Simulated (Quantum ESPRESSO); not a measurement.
# Electronic density of states of ZnO

Zincite (ZnO) (space group P6₃mc, No. 186); a = 3.249 Å and c = 5.206 Å. A PBE+U calculation by Quantum ESPRESSO (a plane-wave cutoff of 708 eV and 18 × 18 × 8 k-points). An effective U acts on Zn d (6 eV). The curves are smoothed (Gaussian, σ = 0.27 eV). Zero is the top of the valence band.

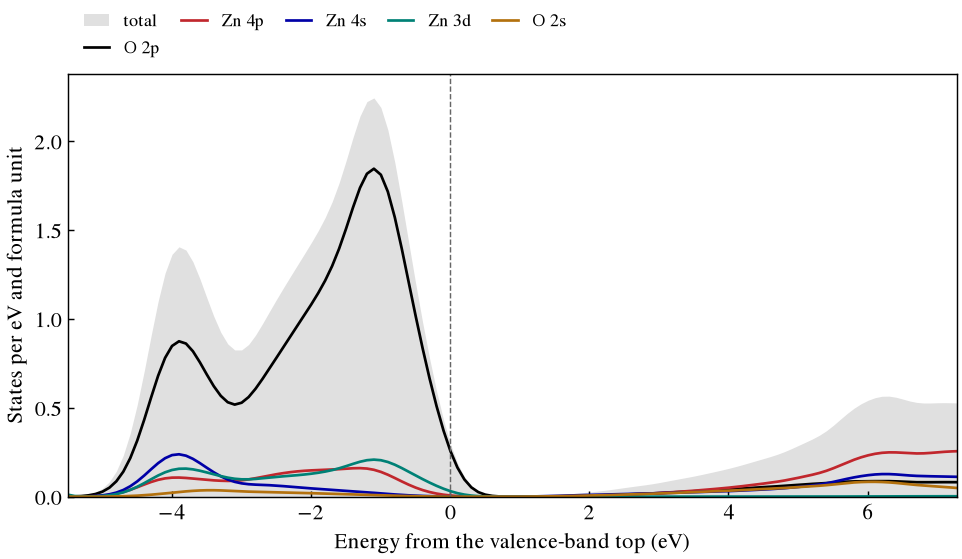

**Where in the plot is the highest peak of filled states, and what makes it?** Near −1.1 eV; mainly O 2p (82 %).

**What are the highest filled states made of?** Mainly O 2p (85 %), counted over the uppermost 1 eV.

**What are the lowest empty states made of?** A mix of Zn 4s (35 %), O 2s (24 %) and O 2p (22 %), counted over 1.5 eV from the edge.

Wall times in the study that this comes from, which may hold more runs than are used here (PBE+U, ZnO, 4 atoms, k-mesh 18×18×8, cutoff 707.5 eV), all on 4 MPI ranks of Intel Xeon 6975P-C (Granite Rapids), shared host:

| program | run | wall time |
| --- | --- | --- |
| Quantum ESPRESSO's pw.x | SCF | 31 s |
| Quantum ESPRESSO's projwfc.x | projections | 1.9 s |

Each time is that of one step. Some steps read the files of earlier runs, which need not all be listed here.

[This study's Quantum ESPRESSO runs used version 7.5.]
